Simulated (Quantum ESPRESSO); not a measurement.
# Atoms in V₃Ga

V₃Ga (space group Pm3̄n, No. 223); a = 4.723 Å. Cell and atoms were relaxed with PBEsol in Quantum ESPRESSO.

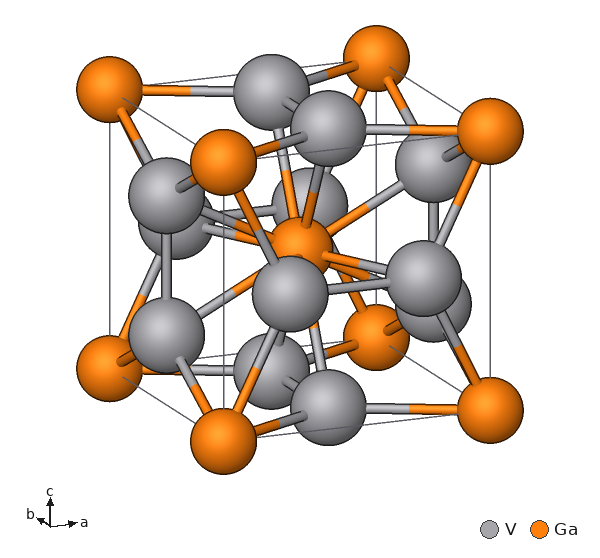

The picture shows more atoms than one cell owns: a corner is shared by eight cells, an edge by four and a face by two. That gives:

| element | place | drawn | share of each | atoms |
| --- | --- | --- | --- | --- |
| V | on a face | 12 | 1/2 | 6 |
| Ga | at a corner | 8 | 1/8 | 1 |
| Ga | inside | 1 | 1 | 1 |

So the cell holds 6 V and 2 Ga, which is two formula units of V₃Ga.

Its volume is 105.37 Å³ and the atoms in it weigh 445.09 u, so the density is 445.09 × 1.6605 / 105.37 = 7.01 g/cm³.

Whether V₃Ga takes this structure at room conditions isn't tested here.

Measured cost: 26 min on 4 MPI ranks of Arm Neoverse V2, shared host (Quantum ESPRESSO's pw.x, cell relaxation, PBEsol, spin-polarised, V3Ga, 8 atoms, k-mesh 8×8×8, cutoff 1142.9 eV).

[This study's Quantum ESPRESSO runs used version 7.5.]
